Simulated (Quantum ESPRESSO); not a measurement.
# Cr: relaxation of cell and atoms (part 1 of 2)

- system: Cr (1 atom in the cell)
- method: Kohn-Sham DFT of a periodic cell, PBEsol, GBRV 1.5 PBEsol, spin-polarised (Quantum ESPRESSO 7.5)

The structure derives from a Materials Project entry.

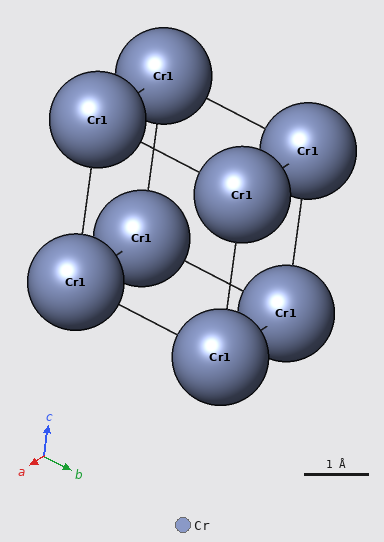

*The input geometry (spheres-only view of the cell of the calculation, seen slightly off an axis; atoms are numbered from 1 in the order of the input). An atom can appear more than once, as a periodic image.*

## Input file
```
&CONTROL
  calculation = 'vc-relax'
  prefix = 'pwscf'
  outdir = './tmp'
  pseudo_dir = './pseudo'
  tprnfor = .true.
  tstress = .true.
  disk_io = 'low'
  nstep = 40
  forc_conv_thr = 0.0004
  etot_conv_thr = 1d-05
/
&SYSTEM
  ibrav = 0
  nat = 1
  ntyp = 1
  ecutwfc = 45
  ecutrho = 360
  nbnd = 16
  occupations = 'smearing'
  smearing = 'fd'
  degauss = 0.00367493
  nspin = 2
  starting_magnetization(1) = 0.2143
/
&ELECTRONS
  conv_thr = 2d-10
  electron_maxstep = 120
  mixing_beta = 0.3
/
&IONS
  ion_dynamics = 'bfgs'
/
&CELL
  cell_dynamics = 'bfgs'
  press = 0
  press_conv_thr = 0.3
/
ATOMIC_SPECIES
Cr    51.9961 cr_pbesol_v1.5.uspp.F.UPF
CELL_PARAMETERS angstrom
  -1.4844496776    1.4844496776    1.4844496776
   1.4844496776   -1.4844496776    1.4844496776
   1.4844496776    1.4844496776   -1.4844496776
ATOMIC_POSITIONS angstrom
Cr     0.0000000000    0.0000000000    0.0000000000
K_POINTS automatic
12 12 12 0 0 0
```

Hardware: 2 threads of Arm Neoverse V1, 24 GiB of memory available, shared host.

Launched with:
```bash
OMP_NUM_THREADS=1 mpirun -n 2 pw.x -nk 2 -in pw.in > pw.out
```

## What the program printed
```
This program is part of the open-source Quantum ESPRESSO suite
     for quantum simulation of materials; please cite
         "P. Giannozzi et al., J. Phys.:Condens. Matter 21 395502 (2009);
         "P. Giannozzi et al., J. Phys.:Condens. Matter 29 465901 (2017);
         "P. Giannozzi et al., J. Chem. Phys. 152 154105 (2020);
          URL
     in publications or presentations arising from this work. More details at

     Message from routine setup:
     using ibrav=0 with symmetry is DISCOURAGED, use correct ibrav instead

     K-points division:     npool     =       2
     Subspace diagonalization in iterative solution of the eigenvalue problem:
     a serial algorithm will be used

     G-vector sticks info
     --------------------
     sticks:   dense  smooth     PW     G-vecs:    dense   smooth      PW
     Sum         631     315    129                10149     3559     959

     Using Slab Decomposition

     bravais-lattice index     =            0
     lattice parameter (alat)  =       4.8588  a.u.
     unit-cell volume          =      88.2984 (a.u.)^3
     number of atoms/cell      =            1
     number of atomic types    =            1
     number of electrons       =        14.00
     number of Kohn-Sham states=           16
     kinetic-energy cutoff     =      45.0000  Ry
     charge density cutoff     =     360.0000  Ry
     scf convergence threshold =      2.0E-10
     mixing beta               =       0.3000
     number of iterations used =            8  plain     mixing
     energy convergence thresh.=      1.0E-05
     force convergence thresh. =      4.0E-04
     press convergence thresh. =      3.0E-01
     Exchange-correlation= SLA  PW   PSX  PSC
                           (   1   4  10   8   0   0   0)
     nstep                     =           40

     celldm(1)=   4.858755  celldm(2)=   0.000000  celldm(3)=   0.000000
     celldm(4)=   0.000000  celldm(5)=   0.000000  celldm(6)=   0.000000

     crystal axes: (cart. coord. in units of alat)
               a(1) = (  -0.577350   0.577350   0.577350 )
               a(2) = (   0.577350  -0.577350   0.577350 )
               a(3) = (   0.577350   0.577350  -0.577350 )

     reciprocal axes: (cart. coord. in units 2 pi/alat)
               b(1) = ( -0.000000  0.866025  0.866025 )
               b(2) = (  0.866025 -0.000000  0.866025 )
               b(3) = (  0.866025  0.866025  0.000000 )

     PseudoPot. # 1 for Cr read from file:
     cr_pbesol_v1.5.uspp.F.UPF
     Pseudo is Ultrasoft + core correction, Zval = 14.0
     Generated by new atomic code, or converted to UPF format
     Using radial grid of  857 points,  6 beta functions with:
                l(1) =   0
                l(2) =   0
                l(3) =   1
                l(4) =   1
                l(5) =   2
                l(6) =   2
     Q(r) pseudized with  8 coefficients,  rinner =    0.950   0.950   0.950
                                                       0.950   0.950

     atomic species   valence    mass     pseudopotential
     Cr               14.00    51.99610     Cr( 1.00)

     Starting magnetic structure
     atomic species   magnetization
     Cr              0.214

     48 Sym. Ops., with inversion, found

   Cartesian axes

     site n.     atom                  positions (alat units)
         1        Cr     tau(   1) = (   0.0000000   0.0000000   0.0000000  )

     number of k points=    72  Fermi-Dirac smearing, width (Ry)=  0.0037
                       cart. coord. in units 2pi/alat
        k(    1) = (   0.0000000   0.0000000   0.0000000), wk =   0.0005787
        k(    2) = (   0.0721688   0.0721688   0.0000000), wk =   0.0069444
        k(    3) = (   0.1443376   0.1443376   0.0000000), wk =   0.0069444
        k(    4) = (   0.2165064   0.2165064   0.0000000), wk =   0.0069444
        k(    5) = (   0.2886751   0.2886751   0.0000000), wk =   0.0069444
        k(    6) = (   0.3608439   0.3608439   0.0000000), wk =   0.0069444
        k(    7) = (  -0.4330127  -0.4330127   0.0000000), wk =   0.0034722
        k(    8) = (   0.1443376   0.0721688   0.0721688), wk =   0.0138889
        k(    9) = (   0.2165064   0.1443376   0.0721688), wk =   0.0277778
        k(   10) = (   0.2886751   0.2165064   0.0721688), wk =   0.0277778
        k(   11) = (   0.3608439   0.2886751   0.0721688), wk =   0.0277778
        k(   12) = (   0.4330127   0.3608439   0.0721688), wk =   0.0277778
        k(   13) = (   0.2886751   0.1443376   0.1443376), wk =   0.0138889
        k(   14) = (   0.3608439   0.2165064   0.1443376), wk =   0.0277778
        k(   15) = (   0.4330127   0.2886751   0.1443376), wk =   0.0277778
        k(   16) = (   0.5051815   0.3608439   0.1443376), wk =   0.0138889
        k(   17) = (   0.4330127   0.2165064   0.2165064), wk =   0.0138889
        k(   18) = (   0.5051815   0.2886751   0.2165064), wk =   0.0277778
        k(   19) = (   0.5773503   0.2886751   0.2886751), wk =   0.0046296
        k(   20) = (   0.1443376   0.1443376   0.1443376), wk =   0.0046296
        k(   21) = (   0.2165064   0.2165064   0.1443376), wk =   0.0138889
        k(   22) = (   0.2886751   0.2886751   0.1443376), wk =   0.0138889
        k(   23) = (   0.3608439   0.3608439   0.1443376), wk =   0.0138889
        k(   24) = (   0.4330127   0.4330127   0.1443376), wk =   0.0069444
        k(   25) = (  -0.0000000  -0.0000000   0.1443376), wk =   0.0034722
        k(   26) = (   0.2886751   0.2165064   0.2165064), wk =   0.0138889
        k(   27) = (   0.3608439   0.2886751   0.2165064), wk =   0.0277778
        k(   28) = (   0.4330127   0.3608439   0.2165064), wk =   0.0277778
        k(   29) = (   0.0000000  -0.0721688   0.2165064), wk =   0.0138889
        k(   30) = (   0.4330127   0.2886751   0.2886751), wk =   0.0138889
        k(   31) = (   0.5051815   0.3608439   0.2886751), wk =   0.0138889
        k(   32) = (   0.0000000  -0.1443376   0.2886751), wk =   0.0138889
        k(   33) = (   0.0721688  -0.0721688   0.2886751), wk =   0.0138889
        k(   34) = (  -0.0000000  -0.2165064   0.3608439), wk =   0.0138889
        k(   35) = (   0.0721688  -0.1443376   0.3608439), wk =   0.0277778
        k(   36) = (   0.0000000  -0.2886751   0.4330127), wk =   0.0138889
        k(   37) = (   0.0721688  -0.2165064   0.4330127), wk =   0.0277778
        k(   38) = (   0.1443376  -0.1443376   0.4330127), wk =   0.0138889
        k(   39) = (  -0.8660254  -0.3608439  -0.3608439), wk =   0.0069444
        k(   40) = (  -0.7938566  -0.2886751  -0.3608439), wk =   0.0277778
        k(   41) = (  -0.7216878  -0.2165064  -0.3608439), wk =   0.0277778
        k(   42) = (  -0.7216878  -0.2886751  -0.2886751), wk =   0.0138889
        k(   43) = (  -0.6495191  -0.2165064  -0.2886751), wk =   0.0138889
        k(   44) = (   0.2886751   0.2886751   0.2886751), wk =   0.0046296
        k(   45) = (   0.3608439   0.3608439   0.2886751), wk =   0.0138889
        k(   46) = (   0.4330127   0.4330127   0.2886751), wk =   0.0069444
        k(   47) = (   0.0000000   0.0000000   0.2886751), wk =   0.0034722
        k(   48) = (   0.4330127   0.3608439   0.3608439), wk =   0.0138889
        k(   49) = (   0.0000000  -0.0721688   0.3608439), wk =   0.0138889
        k(   50) = (  -0.0000000  -0.1443376   0.4330127), wk =   0.0138889
        k(   51) = (   0.0721688  -0.0721688   0.4330127), wk =   0.0138889
        k(   52) = (   0.0000000  -0.2165064   0.5051815), wk =   0.0138889
        k(   53) = (   0.0721688  -0.1443376   0.5051815), wk =   0.0277778
        k(   54) = (  -0.8660254  -0.2886751  -0.2886751), wk =   0.0069444
        k(   55) = (  -0.7938566  -0.2165064  -0.2886751), wk =   0.0277778
        k(   56) = (  -0.7216878  -0.1443376  -0.2886751), wk =   0.0138889
        k(   57) = (  -0.7216878  -0.2165064  -0.2165064), wk =   0.0138889
        k(   58) = (   0.4330127   0.4330127   0.4330127), wk =   0.0011574
        k(   59) = (   0.0000000   0.0000000   0.4330127), wk =   0.0034722
        k(   60) = (  -0.0000000  -0.0721688   0.5051815), wk =   0.0138889
        k(   61) = (   0.0000000  -0.1443376   0.5773503), wk =   0.0138889
        k(   62) = (   0.0721688  -0.0721688   0.5773503), wk =   0.0138889
        k(   63) = (  -0.8660254  -0.2165064  -0.2165064), wk =   0.0069444
        k(   64) = (  -0.7938566  -0.1443376  -0.2165064), wk =   0.0277778
        k(   65) = (  -0.7216878  -0.1443376  -0.1443376), wk =   0.0046296
        k(   66) = (  -0.0000000  -0.0000000   0.5773503), wk =   0.0034722
        k(   67) = (   0.0000000  -0.0721688   0.6495191), wk =   0.0138889
        k(   68) = (  -0.8660254  -0.1443376  -0.1443376), wk =   0.0069444
        k(   69) = (  -0.7938566  -0.0721688  -0.1443376), wk =   0.0138889
        k(   70) = (   0.0000000   0.0000000   0.7216878), wk =   0.0034722
        k(   71) = (  -0.8660254  -0.0721688  -0.0721688), wk =   0.0069444
        k(   72) = (  -0.8660254  -0.8660254  -0.8660254), wk =   0.0005787

     Dense  grid:    10149 G-vectors     FFT dimensions: (  30,  30,  30)

     Smooth grid:     3559 G-vectors     FFT dimensions: (  24,  24,  24)

     Check: negative core charge=   -0.000012
     Generating pointlists ...
     new r_m :   0.4125 (alat units)  2.0042 (a.u.) for type    1

     Initial potential from superposition of free atoms

     starting charge      13.0000, renormalised to      14.0000

     negative rho (up, down):  6.062E-04 3.922E-04
     Starting wfcs are   10 randomized atomic wfcs +    6 random wfcs

     Self-consistent Calculation

     iteration #  1     ecut=    45.00 Ry     beta= 0.30
     Davidson diagonalization with overlap
     ethr =  1.00E-02,  avg # of iterations =  5.4

     negative rho (up, down):  6.699E-04 5.792E-04

     total energy              =    -175.01581877 Ry
     estimated scf accuracy    <       2.47707762 Ry

     total magnetization       =     0.55 Bohr mag/cell
     absolute magnetization    =     0.56 Bohr mag/cell

     iteration #  2     ecut=    45.00 Ry     beta= 0.30
     Davidson diagonalization with overlap
     ethr =  1.00E-02,  avg # of iterations =  1.5

     negative rho (up, down):  5.476E-04 6.565E-04

     total energy              =    -175.32391410 Ry
     estimated scf accuracy    <       0.09305729 Ry

     total magnetization       =     0.91 Bohr mag/cell
     absolute magnetization    =     0.92 Bohr mag/cell

     iteration #  3     ecut=    45.00 Ry     beta= 0.30
     Davidson diagonalization with overlap
     ethr =  6.65E-04,  avg # of iterations =  1.9

     negative rho (up, down):  8.753E-05 6.955E-04

     total energy              =    -175.35077244 Ry
     estimated scf accuracy    <       0.02684563 Ry

     total magnetization       =     0.78 Bohr mag/cell
     absolute magnetization    =     0.79 Bohr mag/cell

     iteration #  4     ecut=    45.00 Ry     beta= 0.30
     Davidson diagonalization with overlap
     ethr =  1.92E-04,  avg # of iterations =  1.6

     negative rho (up, down):  3.122E-04 6.730E-04
```

Time and hardware: the PBEsol cell relaxation behind this took 59 s of wall time on 2 MPI ranks of Arm Neoverse V1. The machine was shared, so the time is rough.
